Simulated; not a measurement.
# The band structure of SrHfO₃

SrHfO₃ (space group P4mm, No. 99), a = 4.099 Å and c = 4.134 Å. These bands were calculated with the PBEsol functional (a plane-wave cutoff of 600 eV and 6 × 6 × 6 k-points). Dots are the computed points. Zero is the top of the valence band.

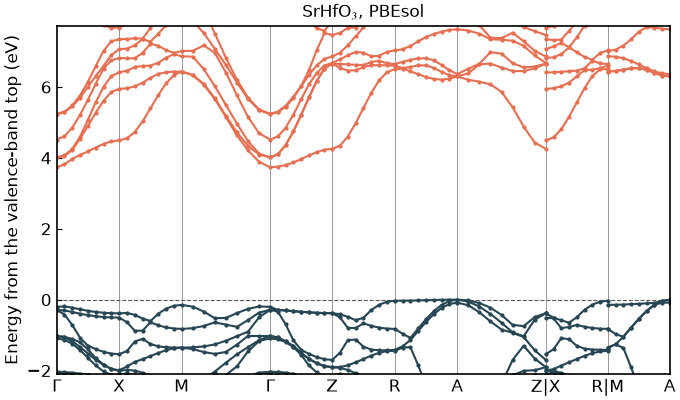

On the lines shown, the highest filled state is at A, the lowest empty one at Γ. That makes an indirect gap of 3.74 eV. Vertical transitions start at 3.94 eV, at Γ. PBEsol as a rule gives too small a gap, so the measured one is probably larger. The run leaves out spin–orbit coupling, which for Hf splits and shifts bands noticeably. The structure is taken as given: this run doesn't tell whether it is the form that the compound takes at room conditions.

```
point  highest filled (eV)  lowest empty (eV)  difference (eV)
    Γ                −0.20               3.74             3.94
    X                −0.39               4.49             4.88
    M                −0.15               6.44             6.58
    Z                −0.38               4.26             4.64
    R                −0.03               6.50             6.54
    A                 0.00               6.30             6.30
```

The run (SCF, dense-mesh levels and bands, from a saved state, PBEsol, SrHfO3, 5 atoms, k-mesh 6×6×6, cutoff 600 eV, dense mesh 12×12×12) took 21 s on 4 threads of Arm Neoverse V2, shared host. The earlier runs whose files it reads are not counted.
